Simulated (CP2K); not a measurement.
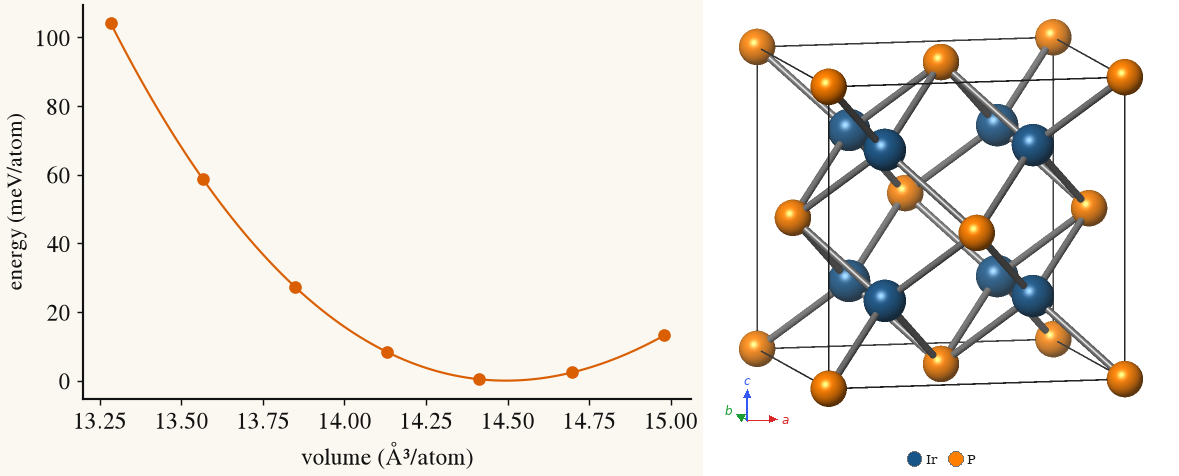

The picture above shows the energy against volume for PIr₂, space group Fm-3m (No. 225). The conventional cell is drawn beside the plot.

The given structure:
```xyz
3
Lattice="3.9138 0.0000 0.0000 1.9569 3.3895 0.0000 1.9569 1.1298 3.1956" Properties=species:S:1:pos:R:3 pbc="T T T"
Ir    5.8708    3.3895    2.3967
Ir    1.9569    1.1298    0.7989
P     0.0000    0.0000    0.0000
```

Calculation (CP2K 2026.2): DFT in Gaussian orbitals with a plane-wave density, no spin polarisation; energies at scaled volumes of the given cell, shape and fractions fixed, counted from the fit's minimum, third-order Birch-Murnaghan fit. Level: PBE.

| setting | value |
| --- | --- |
| k mesh | 8×8×8 |
| occupations | Fermi–Dirac |
| smearing width | 0.05 eV |
| potentials | GTH PBE with UZH TZVP basis |
| density cutoff | 6123 eV |
| program settings | ngrids 4, basis sets Ir TZVP-MOLOPT-PBE-GTH-q17, basis sets P TZVP-MOLOPT-PBE-GTH-q5, cutoff ry 450 Ry, rel cutoff ry 60 Ry |

From this curve and the settings, what does the calculation give for the pressure at the same points?

The pressure falls from 30.01 GPa at volume 13.28 Å³/atom to −8.40 GPa at 14.98 Å³/atom, and changes sign near 14.50 Å³/atom.

```
volume (Å³/atom)  pressure (GPa)
           13.28           30.01
           13.57           21.62
           13.85           14.16
           14.13            7.50
           14.41            1.57
           14.70           -3.71
           14.98           -8.40
```

The PBE equation of state behind this (3 atoms in its input) took 12 min (wall time) on one thread of Arm Neoverse V1. The host was shared, so the time is rough.
